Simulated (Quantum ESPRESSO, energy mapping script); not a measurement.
## Predicting a coupling of MnS (Browneite) from a short series in U

How does exchange in MnS (Browneite) follow U? One row of the series is withheld as a test of the fit.

Calculated with Quantum ESPRESSO 7.5; PBE+U; plane waves, U on orthogonalised atomic orbitals unless named otherwise, collinear spin, no spin–orbit coupling.

**1. Starting point**

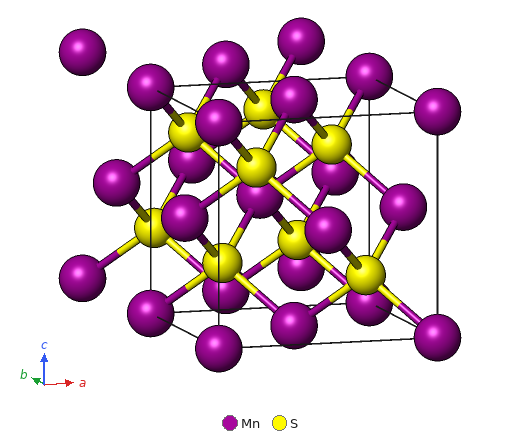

The starting structure, seen slightly off an axis (manganese purple, sulfur yellow). 1×2×1 cells are drawn. This picture shows the conventional cell, with its axes. Bonds to atoms that aren't drawn are left out. Some periodic images of atoms are drawn too.

Structure file:

```cif
data_structure
_symmetry_space_group_name_H-M 'P 1'
_symmetry_Int_Tables_number 1
_cell_length_a 3.9598
_cell_length_b 3.9598
_cell_length_c 3.9598
_cell_angle_alpha 60.000
_cell_angle_beta 60.000
_cell_angle_gamma 60.000
_cell_volume 43.90
loop_
_atom_site_label
_atom_site_type_symbol
_atom_site_fract_x
_atom_site_fract_y
_atom_site_fract_z
_atom_site_occupancy
Mn1 Mn 0.00000 0.00000 0.00000 1
S2 S 0.25000 0.25000 0.25000 1
```

The potential files are GBRV's for PBE; pw.x takes the functional from them.

**2. One run of the series**

File pw.in:

```
&control
  calculation = 'scf'
  prefix = 'pw'
  outdir = './tmp/'
  pseudo_dir = './pseudo/'
  verbosity = 'low'
/
&system
  ibrav = 0
  nat = 4
  ntyp = 3
  ecutwfc = 45
  ecutrho = 360
  nbnd = 33
  occupations = 'smearing'
  smearing = 'fd'
  degauss = 0.00367493
  nspin = 2
  starting_magnetization(1) = 0.3000
  starting_magnetization(2) = -0.3000
/
&electrons
  conv_thr = 1.0e-08
  electron_maxstep = 120
  mixing_beta = 0.3
  mixing_mode = 'plain'
/
ATOMIC_SPECIES
  Mn1 54.9380 Mn.upf
  Mn2 54.9380 Mn.upf
  S 32.0600 S.upf
CELL_PARAMETERS angstrom
  0.00000000 -2.80000000 -2.80000000
  0.00000000 2.80000000 -2.80000000
  5.60000000 0.00000000 0.00000000
ATOMIC_POSITIONS crystal
  Mn1 0.50000000 0.50000000 0.50000000
  Mn2 0.00000000 0.00000000 0.00000000
  S 0.00000000 0.50000000 0.75000000
  S 0.50000000 0.00000000 0.25000000
K_POINTS automatic
  5 5 4 0 0 0
HUBBARD {ortho-atomic}
U Mn1-3d 3
U Mn2-3d 3
```

Run with:

```bash
$ OMP_NUM_THREADS=1 mpirun -n 4 pw.x -nk 4 -in pw.in > pw.out
```

The program printed:

```text
Program PWSCF v.7.5 starts
[...]
unit-cell volume          =     592.5578 (a.u.)^3
     number of atoms/cell      =            4
[...]
number of electrons       =        42.00
     number of Kohn-Sham states=           33
     kinetic-energy cutoff     =      45.0000  Ry
     charge density cutoff     =     360.0000  Ry
     scf convergence threshold =      1.0E-08
[...]
xc contribution           =     -70.39616042 Ry
     ewald contribution        =    -253.43760863 Ry
     Hubbard energy            =       0.08446216 Ry
     total magnetization       =    -0.00 Bohr mag/cell
     absolute magnetization    =     9.55 Bohr mag/cell
     convergence has been achieved in  13 iterations
=------------------------------------------------------------------------------=
   JOB DONE.
=------------------------------------------------------------------------------=
[key lines of the parts left out:]
!    total energy              =    -470.69685817 Ry
the Fermi energy is     7.2651 ev
```

It took 21 s on 4 MPI ranks of Arm Neoverse V2, shared host; peak memory 0.62 GiB; 83 s of CPU time.

At each step 5 orders with opposed moments are measured from the parallel order and fitted to E = −Σ J e·e over ordered pairs of unit vectors. The series follows the Mn–Mn pairs, 3.96 Å apart in the run shown.

**3. The series**

| U (eV) | J (meV) | largest moment (μB) |
| --- | --- | --- |
| 3 | -8.27 | 4.33 |
| 4 | -6.47 | 4.36 |
| 5 | ? | ? |
| 6 | -3.99 | 4.42 |
| 7 | -3.14 | 4.44 |

Wanted: J at U = 5.

**4. The fit**

The simplest form of superexchange, t²/(U + Δ), with Δ an offset, makes 1/|J| a straight line in U. Fitted as straight lines, ln|J| holds these rows better than 1/|J|, so take it as an empirical form: ln|J| = a + b U.

| x | y | x − x̄ | y − ȳ | fit |
| --- | --- | --- | --- | --- |
| 3 | 2.113 | -2 | 0.486 | 2.111 |
| 4 | 1.867 | -1 | 0.240 | 1.869 |
| 6 | 1.384 | 1 | -0.243 | 1.385 |
| 7 | 1.144 | 2 | -0.483 | 1.143 |

With x̄ = 5 and ȳ = 1.627, least squares gives b = Σ(x − x̄)(y − ȳ)/Σ(x − x̄)² = -0.2420 and a = ȳ − b x̄ = 2.837. At x = 5 the line gives y = 1.627, so J = -5.09 meV.

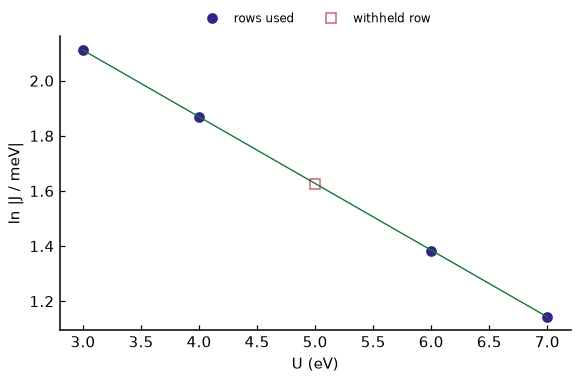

The straight-line fit, with the withheld step beside it.

**5. Results**

```
J predicted by the fit : -5.09 meV
J of the withheld step : -5.08 meV
```

The fit predicts -5.09 meV and the withheld step gave -5.08 meV, a miss of 0.01 meV. The line holds the rows used within 1 % of the largest J. J shrinks by a factor of 1.27 for each eV of U on average over this range. The series was picked because its coupling changes steadily; 2 further steps are left out of the fit, since the number of shells taken differs there or no usable fit came out; their first fits give -10.6 meV and -13.8 meV for this pair, which the law need not meet.

[Logs and program files are shortened in this print: banners, set-up blocks, solver, clock and traceback lines can be left out without a mark of their own.]

[Logs are printed without paths, hosts, clocks, repeated set-up lines and the standing remarks that a program may print on its own settings, such as how far it seeks lower states.]

[Hosts, paths, dates, database ids (printed as entryN), source tags and the programs' standing remarks are cut or masked in the printed files.]

[Where a cell is said to come from a database of computed structures, the database is the Materials Project.]
